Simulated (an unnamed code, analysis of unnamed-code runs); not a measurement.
# MgH2 (P4_2/mnm): V_H, q = 0

Wanted: the geometry of V_H at charge 0 in MgH2 (P4_2/mnm), and the states that it brings. We take a cell of 144 host atoms with 1 H taken out.

Calculated with the unnamed code; plane-wave PAW DFT, PBEsol; relaxation and single points of a defect supercell.

### 1. Starting point

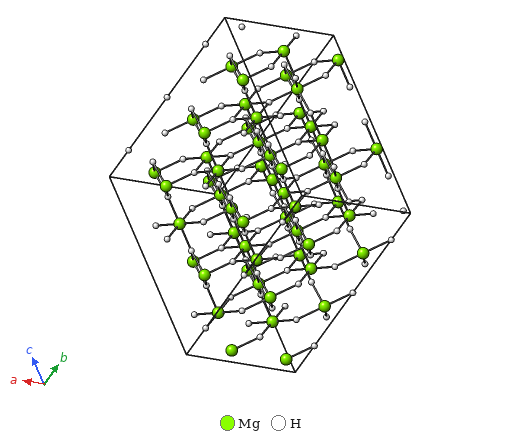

The starting structure, seen from a free direction (magnesium green, hydrogen white). Bonds to atoms that aren't drawn are left out. Some periodic images of atoms are drawn too.

The cell holds 143 atoms: 48 Mg and 95 H. Cell: a = 10.787 Å, b = 16.181 Å, c = 12.663 Å, α = 54.1°, β = 54.1°, γ = 71.9°. It derives from MgH2 (space group P4_2/mnm). Nearest the centre at fractional (0.473, 0.518, 0.625): Mg108 at 1.93 Å, Mg40 at 1.95 Å, Mg134 at 1.95 Å, H47 at 2.48 Å, H42 at 2.74 Å, H45 at 2.74 Å, H140 at 2.74 Å, H124 at 2.74 Å.

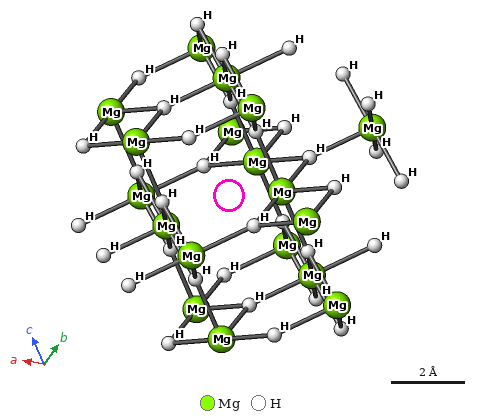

The atoms within 5 Å of the centre. A ring marks the centre wherever it is empty.

Known beforehand: the electronic dielectric constant, (4.16, 4.16, 4.21), and the static one, (11.89, 11.89, 8.50), from a response run on this crystal (DFPT, PBEsol) at that run's own cell.

The cell's shortest repeat is 10.8 Å.

Spin is on, and the cell's moment is fixed at 1 μB.

### 2. Relaxation, PBEsol

Each atom starts 0.05 Å or so off its site in a random direction. Forces are taken at the zone centre alone. The electron count is odd, so at least one spin is unpaired; this run locks the moment at 1 μB.

The input, q0_M1.relax_smeared/input.yaml:

```yaml
crystal:
  lattice:
    - [0.0, 4.47718515, 3.0077407]
    - [4.47718515, 0.0, 3.0077407]
    - [4.47718515, 4.47718515, 0.0]
  atoms:
    - { symbol: Mg, position: [0.25, 0.25, 0.25] }
    - { symbol: Mg, position: [0.75, 0.75, 0.75] }
    - { symbol: Mg, position: [0.0, 0.0, 0.0] }
    - { symbol: Mg, position: [0.5, 0.5, 0.5] }
    - { symbol: H, position: [0.0, 0.0, 0.69554375] }
    - { symbol: H, position: [0.5, 0.5, 0.19554375] }
    - { symbol: H, position: [0.44554375, 0.05445625, 0.75] }
    - { symbol: H, position: [0.94554375, 0.55445625, 0.25] }
    - { symbol: H, position: [0.0, 0.0, 0.30445625] }
    - { symbol: H, position: [0.5, 0.5, 0.80445625] }
    - { symbol: H, position: [0.05445625, 0.44554375, 0.75] }
    - { symbol: H, position: [0.55445625, 0.94554375, 0.25] }
  supercell: [2, 3, 2]
  defects: [{ vacancy: 43 }]
basis:
  ecutwfc: 420
  xc_grid: 2
hamiltonian:
  xc: pbesol
kpoints:
  mp_grid: { grid: [1, 1, 1] }
magnetization:
  spin_polarized: true
  initial_magnetization: 1
  spin_locking: { lock_magnetization: hard }
scf:
  occupations: { method: fermi_dirac, width: 0.01 }
  max_iter: 60
output:
  forces: true
  charged_corrections: { epsilon: [4.16, 4.16, 4.21], static_epsilon: [11.89, 11.89, 8.5] }
relax:
  f_tol: 0.01
  max_steps: 80
  random_displacement: { amplitude: 0.05, seed: 8 }
checkpoint:
  write: "../q0_M1.relax_smeared.run"
  compress: false
  write_wavefunctions: true
  write_every: 100000
```

Command:

```bash
$ dft run input.yaml --threads 4 --pin off --max-ram 7536MiB --backend cpu --events-out ev --progress --plain --runs-dir out
```

Numbers of over 12 decimals in the logs are rounded to 6 here.

What it wrote:

```text
[... repeated set-up lines and file paths are left out, and long positions are rounded to six places ...]
Engine: dft, x86_64-unknown-linux-gnu
Pseudopotentials: kind: paw
Pseudopotential: Mg, paw, valence charge 10, recommended cutoff 420 eV (normal), Mg.paw
Pseudopotential: H, paw, valence charge 1, recommended cutoff 420 eV (normal), H.paw
Functional definition: PBEsol
  exchange = pbesol_x
  correlation = pbesol_c
Crystal: 143 atoms, lattice volume = 1446.977 Å³
Basis set: ecut = 420 eV, 28237 PW (Γ), exchange–correlation on 150×240×180 points (8 copies of the dense FFT grid, shifted against one another)
Bands: 431, of which v1, the nominal top of the filled ones, is band 288 counted from 1 (287 counted from 0)
Symmetry: 1 space group operations
k-points: 1
Non-local potential: Mg, projectors of the file, l = 0: 3, l = 1: 2, l = 2: 1
Non-local potential: H, projectors of the file, l = 0: 2, l = 1: 1
PAW form: soft (Blöchl's): semilocal exchange-correlation on the pseudo side does not see the compensation charge
PAW frozen core: Mg, regenerated for the run's functional, and the local potential with it (the file was generated under x = pbe(κ = 0.804, μ = 0.219515), c = pbe(β = 0.066725))
PAW one-centre angular grid: Mg, 110 points (default); XC on 64 Gauss nodes
PAW one-centre angular grid: H, 110 points (default); XC on 64 Gauss nodes
Initial density: superposition of atomic densities (chi_scale 0.1, normalization cell, long waves kept (reshape's long-wave potential 0.02 eV rms))
Starting moments: Σ|m| = 1 μB on 143 of 143 sites
Initial wavefunctions: pseudopotential atomic-orbital guess
Functional: x = pbesol(κ = 0.804, μ = 0.123457), c = pbesol(β = 0.046)
SCF iter   1: F=—  HF=-93319.090308 eV  |F-HF|=—  |Δ(HF+E_count)|=         —  Δρ=3.95e-2 (↑3.94e-2 ↓3.95e-2)  dr2=8.12e1  dr2_m=4.34e-2  M=1.000 μB ∫|m|=1.035 μB  β_m=0.30  ethr=3.10e-3  ⟨swp⟩=6.0  Hψ=3927  notcnv=0  defer=136
preconditioner: auto → Resta (q_TF=auto, 2.339 Å⁻¹)  ε∞=2.7  [insulator: Δε(μ)=0.787 eV  Ē_g=10.476 eV  σ=0.010 eV  W_gap=1.00  n_scr=296 (ndim 8)  ℏωp=13.5 eV  f_vac=0.000  D(μ)=0.00/eV (n_scr^D=0)  ε∞_Penn≈2.7]
spin=Collinear: Resta preconditioning applied to the charge; magnetization (m = ρ↑ − ρ↓) channel mixes plain (no charge-response kernel on spin).
SCF iter   2: F=—  HF=-93303.118751 eV  |F-HF|=—  |Δ(HF+E_count)|=    1.60e1  Δρ=2.66e-2 (↑2.65e-2 ↓2.66e-2)  dr2=3.87e1  dr2_m=2.59e-2  M=1.000 μB ∫|m|=1.031 μB  β_m=0.63  ethr=3.10e-3  ⟨swp⟩=2.0  Hψ=1001  notcnv=0  defer=276
SCF iter   3: F=—  HF=-93289.011740 eV  |F-HF|=—  |Δ(HF+E_count)|=    1.41e1  Δρ=2.59e-3 (↑2.59e-3 ↓2.55e-3)  dr2=2.03e-1  dr2_m=5.44e-4  M=1.000 μB ∫|m|=1.046 μB  β_m=0.69  ethr=3.10e-3  ⟨swp⟩=3.0  Hψ=786  notcnv=0  defer=276
SCF iter   4: F=—  HF=-93289.083421 eV  |F-HF|=—  |Δ(HF+E_count)|=   7.17e-2  Δρ=9.34e-4 (↑9.34e-4 ↓9.18e-4)  dr2=2.18e-2  dr2_m=4.34e-5  M=1.000 μB ∫|m|=1.050 μB  β_m=0.81  ethr=3.53e-5  ⟨swp⟩=3.0  Hψ=1331  notcnv=0  defer=278
SCF iter   5: F=—  HF=-93289.099771 eV  |F-HF|=—  |Δ(HF+E_count)|=   1.63e-2  Δρ=7.71e-5 (↑7.31e-5 ↓7.71e-5)  dr2=2.22e-4  dr2_m=3.70e-7  M=1.000 μB ∫|m|=1.052 μB  β_m=0.90  ethr=3.78e-6  ⟨swp⟩=2.0  Hψ=784  notcnv=0  defer=278
SCF iter   6: F=—  HF=-93289.099877 eV  |F-HF|=—  |Δ(HF+E_count)|=   1.06e-4  Δρ=1.48e-5 (↑1.44e-5 ↓1.48e-5)  dr2=1.64e-5  dr2_m=9.43e-8  M=1.000 μB ∫|m|=1.051 μB  β_m=0.95  ethr=3.86e-8  ⟨swp⟩=2.0  Hψ=1148  notcnv=0  defer=278
SCF iter   7: F=-93289.099886 eV  HF=-93289.099886 eV  |F-HF|=2.84e-7  |Δ(HF+E_count)|=   9.02e-6  Δρ=3.29e-6 (↑3.20e-6 ↓3.29e-6)  dr2=1.24e-6  dr2_m=2.77e-9  M=1.000 μB ∫|m|=1.051 μB  ethr=4.35e-10  ⟨swp⟩=4.0  Hψ=2111  notcnv=0
SCF 1 converged in 7 iterations: F = -93289.099886 eV  dr2 = 1.24e-6
  greatest PAW one-centre occupation: 1.000 electrons in one spin orbital (limit 2), on the Mg atom at site 26 (counted from 0), in its partial waves of l = 0
relax step   1: F+E_penalty+E_count = -93289.09988558 eV  Δ(F+E_penalty+E_count) = +0.000e0 eV  max|allowed force component| = 5.535e-1 eV/Å  Δτ_max = 0.0000 Å  (7 SCF iters, dr2 threshold 2.50e-6 eV, accepted)
[... the SCF cycles and remarks between the steps are left out from here to the last step ...]
relax step   2: F+E_penalty+E_count = -93289.52783819 eV  Δ(F+E_penalty+E_count) = -4.280e-1 eV  max|allowed force component| = 3.938e-1 eV/Å  Δτ_max = 0.1367 Å  (5 SCF iters, dr2 threshold 1.91e-5 eV, accepted)
relax step   3: F+E_penalty+E_count = -93289.90744048 eV  Δ(F+E_penalty+E_count) = -3.796e-1 eV  max|allowed force component| = 1.662e-2 eV/Å  Δτ_max = 0.0832 Å  (5 SCF iters, dr2 threshold 9.69e-6 eV, accepted)
relax step   4: F+E_penalty+E_count = -93289.90744094 eV  Δ(F+E_penalty+E_count) = -4.601e-7 eV  max|allowed force component| = 1.674e-2 eV/Å  Δτ_max = 0.0000 Å  (3 SCF iters, accepted)
SCF iter   1: F=—  HF=-93289.910310 eV  |F-HF|=—  |Δ(HF+E_count)|=         —  Δρ=3.71e-4 (↑3.67e-4 ↓3.71e-4)  dr2=5.82e-3  dr2_m=1.25e-6  M=1.000 μB ∫|m|=1.051 μB  β_m=0.30  ethr=1.33e-5  ⟨swp⟩=5.5  Hψ=1969  notcnv=0  defer=278
SCF iter   2: F=—  HF=-93289.909550 eV  |F-HF|=—  |Δ(HF+E_count)|=   7.60e-4  Δρ=2.69e-4 (↑2.65e-4 ↓2.69e-4)  dr2=3.10e-3  dr2_m=7.55e-7  M=1.000 μB ∫|m|=1.051 μB  β_m=0.65  ethr=1.01e-6  ⟨swp⟩=1.0  Hψ=992  notcnv=0  defer=278
SCF iter   3: F=—  HF=-93289.908705 eV  |F-HF|=—  |Δ(HF+E_count)|=   8.45e-4  Δρ=1.45e-5 (↑1.45e-5 ↓1.42e-5)  dr2=1.08e-5  dr2_m=2.44e-8  M=1.000 μB ∫|m|=1.051 μB  β_m=0.79  ethr=5.40e-7  ⟨swp⟩=2.0  Hψ=775  notcnv=0  defer=278
SCF iter   4: F=—  HF=-93289.908632 eV  |F-HF|=—  |Δ(HF+E_count)|=   7.30e-5  Δρ=4.01e-6 (↑3.99e-6 ↓4.01e-6)  dr2=7.58e-7  dr2_m=9.79e-10  M=1.000 μB ∫|m|=1.051 μB  β_m=0.89  ethr=1.89e-9  ⟨swp⟩=2.5  Hψ=915  notcnv=0  defer=278
SCF iter   5: F=-93289.908632 eV  HF=-93289.908632 eV  |F-HF|=1.49e-8  |Δ(HF+E_count)|=   4.37e-7  Δρ=5.81e-7 (↑5.64e-7 ↓5.81e-7)  dr2=1.67e-8  dr2_m=7.02e-11  M=1.000 μB ∫|m|=1.051 μB  ethr=1.74e-11  ⟨swp⟩=3.0  Hψ=2019  notcnv=0
SCF 5 converged in 5 iterations: F = -93289.908632 eV  dr2 = 1.67e-8
relax step   5: F+E_penalty+E_count = -93289.90863214 eV  Δ(F+E_penalty+E_count) = -1.191e-3 eV  max|allowed force component| = 2.478e-3 eV/Å  Δτ_max = 0.0146 Å  (5 SCF iters, accepted)
NSCF: frozen V_eff on 1 k-points
the band table was solved once a step of the walk had ended and its energy, with any forces and stress, was formed, with the checks that follow a solve (3427 applications of the Hamiltonian). They found nothing against the state; [...]
SCF converged after 5 iterations
Magnetization: 1.0000 μB (288.0000 up, 287.0000 down)
Absolute magnetization: 1.0508 μB (∫|ρ↑−ρ↓|, with the PAW one-centre terms)
Spin contamination: 0.0022 ħ² per cell (⟨S²⟩ above its minimum at these occupations)
Per-site moments (μB) at R_I (Å): [(0.000114187, 0.795411), (7.077271422426454e-5, 0.795726), (1.572553859689122e-5, 0.795333), [... 140 left out ...]
Free energy (F): -93289.908632 eV
Harris-Foulkes:  -93289.908632 eV  (|F-HF|=1.49e-8)
Internal energy: -93289.908632 eV  (E = F + TS)
E sigma→0 (E₀):  -93289.908632 eV
Fermi energy:    4.688533 (↑ 4.896443, ↓ 3.594847) eV
--- Per-component energies (eV) ---
  E_band       = -17905.586606
  E_kinetic    = 4951.315743
  E_local      = -82462.006020  (includes V_loc(G=0)·N_el)
  E_nonlocal   = 4730.791243
  E_hartree    = 29549.087555
  E_xc         = -2233.053578
  E_vxc        = -2902.298501  (∫ρ·V_xc dr)
  E_paw        = -13532.989250  (= ΣΔE_a)
  E_vpaw       = -1321.442673  (= ΣTr[D̂ρ^β])
  E_aug_tail   = -0.122199  (compensation charges beyond the density's cutoff)
  E_ewald      = -34295.757515
  E_core_change = 2.825389  (= ΣΔE_core)
  E_smearing   = -0.000000  (= −TS)
  E_closure    = 0.000000  (closes the sum)
  Σ components = -93289.908632   (vs F -93289.908632, Δ=0.00e0)
--- Forces (eV/Å), atoms counted from 1 ---
  atom   1  Mg     0.00022285     0.00043398    -0.00055324
  atom   2  Mg    -0.00055985    -0.00034822    -0.00015174
  [... 37 atoms left out ...]
  atom  40  Mg    -0.00006607    -0.00001031     0.00092395
  [... 1 atom left out ...]
  atom  42  H      0.00082895    -0.00051090    -0.00005408
  [... 2 atoms left out ...]
  atom  45  H     -0.00186038     0.00153720     0.00037348
  [... 1 atom left out ...]
  atom  47  H      0.00073176     0.00165958     0.00033962
  [... 60 atoms left out ...]
  atom 108  Mg     0.00020758     0.00117573     0.00035545
  [... 3 atoms left out ...]
  atom 112  H      0.00029835    -0.00120907     0.00043574
  [... 3 atoms left out ...]
  atom 116  H     -0.00046288     0.00041011    -0.00015262
  [... 7 atoms left out ...]
  atom 124  H      0.00072237     0.00060624    -0.00057922
  [... 9 atoms left out ...]
  atom 134  Mg     0.00063816    -0.00033144     0.00012334
  [... 5 atoms left out ...]
  atom 140  H     -0.00130124     0.00031605    -0.00247800
  [... 3 atoms left out ...]
  max |Σ_I F_I| component: 2.01e-5 eV/Å
--- Band table (eV) ---
  k-point 0 ↑: bands = ["-71.3795", "-71.3486", "-71.3476", "-71.2867", [... 423 left out ...] "12.9351", "12.9524", "13.0358", "13.0766"]
  k-point 0 ↓: bands = ["-71.3606", "-71.3306", "-71.3295", "-71.2837", [... 423 left out ...] "12.9705", "12.9830", "13.0540", "13.0866"]
--- Relaxed structure (5 steps of the walk, 5 accepted, 0 SCFs on fresh bases) ---
  F+E_penalty+E_count = -93289.90863214 eV   max|allowed force component| = 2.478e-3 eV/Å
  atoms:
    - { symbol: Mg, position: [0.125633, 0.083196, 0.124441] }
    - { symbol: Mg, position: [0.375206, 0.249996, 0.374614] }
    [... 37 atoms left out ...]
    - { symbol: Mg, position: [0.249156, 0.498780, 0.750963] }
    [... 1 atom left out ...]
    - { symbol: H, position: [0.252851, 0.497623, 0.597973] }
    [... 2 atoms left out ...]
    - { symbol: H, position: [0.250945, 0.499075, 0.901882] }
    [... 1 atom left out ...]
    - { symbol: H, position: [0.280397, 0.646701, 0.623490] }
    [... 60 atoms left out ...]
    - { symbol: Mg, position: [0.623984, 0.417765, 0.624398] }
    [... 3 atoms left out ...]
    - { symbol: H, position: [0.499767, 0.333883, 0.847193] }
    [... 3 atoms left out ...]
    - { symbol: H, position: [0.497898, 0.335498, 0.651357] }
    [... 7 atoms left out ...]
    - { symbol: H, position: [0.503785, 0.665195, 0.346771] }
    [... 9 atoms left out ...]
    - { symbol: Mg, position: [0.502453, 0.667510, 0.497790] }
    [... 5 atoms left out ...]
    - { symbol: H, position: [0.502119, 0.666576, 0.650708] }
    [... 3 atoms left out ...]
```

Wall time 1.7 min (4 threads of Intel Xeon Platinum 8259CL at 2.50GHz (Skylake/Cascade Lake), shared host); peak memory 3.7 GiB; 6.5 min of CPU time.

Step by step:

```
step  energy less that of the first step (eV)  largest force component (eV/Å)
   1                                   0.0000                          0.5535
   2                                  -0.4280                          0.3938
   3                                  -0.8076                          0.0166
   4                                  -0.8076                          0.0167
   5                                  -0.8087                          0.0025
```

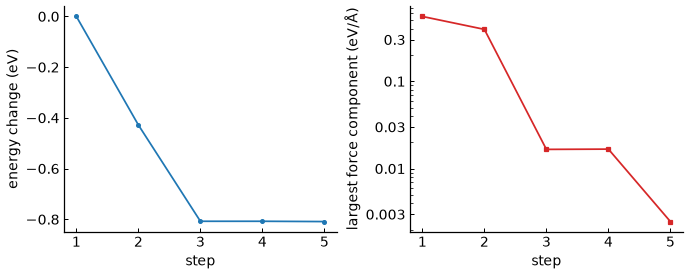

Energy and largest force along the relaxation.

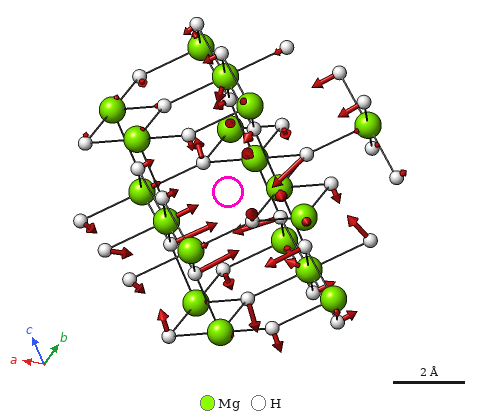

Displacements in the relaxation from the typed sites near the centre, exaggerated, the mean shift taken out; the longest in the cell stands for 0.04 Å. A ring marks the centre wherever it is empty.

The atoms that moved most (Å, from the sites as typed, ahead of the random displacement, the mean shift of all atoms taken out):

```
atom      dx      dy      dz  length
H116   0.027  -0.027   0.004   0.038
 H42  -0.024   0.027  -0.008   0.037
H105   0.027  -0.025  -0.001   0.037
 H47  -0.032   0.015  -0.001   0.035
H124  -0.023   0.025   0.006   0.034
H106  -0.021  -0.016   0.000   0.026
 H54   0.012   0.023   0.001   0.026
 H64  -0.016   0.014  -0.001   0.021
```

The largest force component ends at 0.0025 eV/Å, within the tolerance of 0.01 eV/Å. The energy fell by 0.81 eV, counted from the randomly displaced start.

The atoms nearest to the centre after the run:

```
 atom  distance (Å)
Mg108         1.911
 Mg40         1.956
Mg134         1.961
  H47         2.439
 H116         2.715
 H105         2.720
  H42         2.726
  H45         2.730
 H124         2.731
 H112         2.732
 H113         2.734
 H140         2.736
```

(Continued in part 2 of 2.)

[Logs are printed without paths, hosts, clocks, repeated set-up lines and the standing remarks that a program may print on its own settings, such as how far it seeks lower states.]

[Hosts, paths, dates, database ids (printed as entryN), source tags and the programs' standing remarks are cut or masked in the printed files.]

[A defect's name tells the site on which it was built; relaxed atoms can leave that site.]

[For some hosts the program warned that the k-mesh of the response run may be too coarse for force constants and the static dielectric constant; such warnings are not shown here.]
